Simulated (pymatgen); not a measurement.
# X-ray and neutron powder patterns of Co₃O₄

Co₃O₄ (space group Imma, No. 74), a = 6.001 Å, b = 6.117 Å and c = 7.995 Å (computed by DFT). Both patterns were computed from this one structure by kinematic theory, for Cu Kα radiation (1.5418 Å) and neutrons of 1.909 Å (nuclear scattering alone). The axis d doesn’t depend on the wavelength, so lines of the same planes stand at the same place.

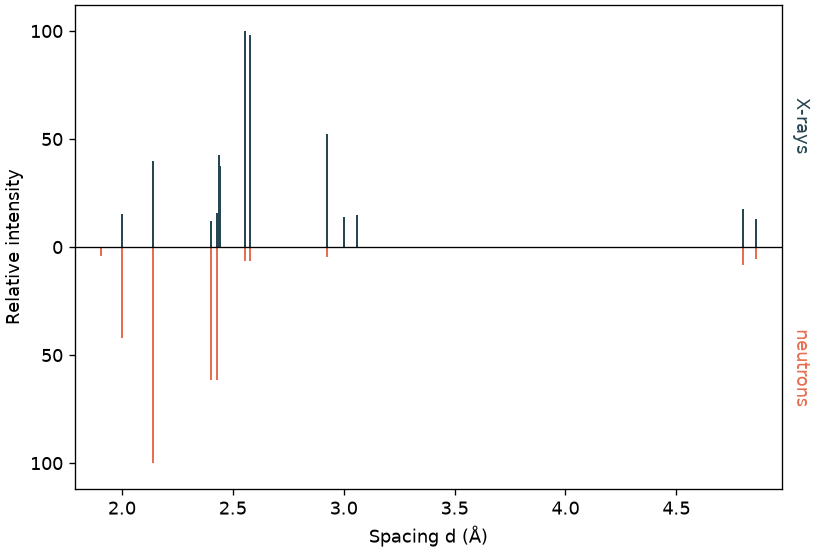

In the range that both cover, (211) (d = 2.553 Å) is the strongest line with X-rays and (220) (d = 2.142 Å) with neutrons. (220) goes from 40 % with X-rays to 100 % with neutrons. (211) goes from 100 % with X-rays to 7 % with neutrons. X-rays scatter from electrons, so Co with 27 of them outweighs O with 8, and the atoms' scattering falls off towards small d. Neutrons scatter from nuclei, without such a fall-off, and with scattering lengths that have nothing to do with the number of electrons: 2.5 fm for Co and 5.8 fm for O. The X-ray pattern was computed with the atoms at rest, the neutron pattern with B factors of 0.3 to 0.4 Å². Both patterns are scaled to their strongest line in the range shown; lines under about 2 % are missing. The structure is taken as given: this run doesn't tell whether it is the form that the compound takes at room conditions.

Wall times of the underlying runs (pymatgen, Co3O4), all on 1 thread of Arm Neoverse V1, shared host:

| run | wall time |
| --- | --- |
| X-ray powder pattern | 1.5 s |
| neutron powder pattern | 1.6 s |
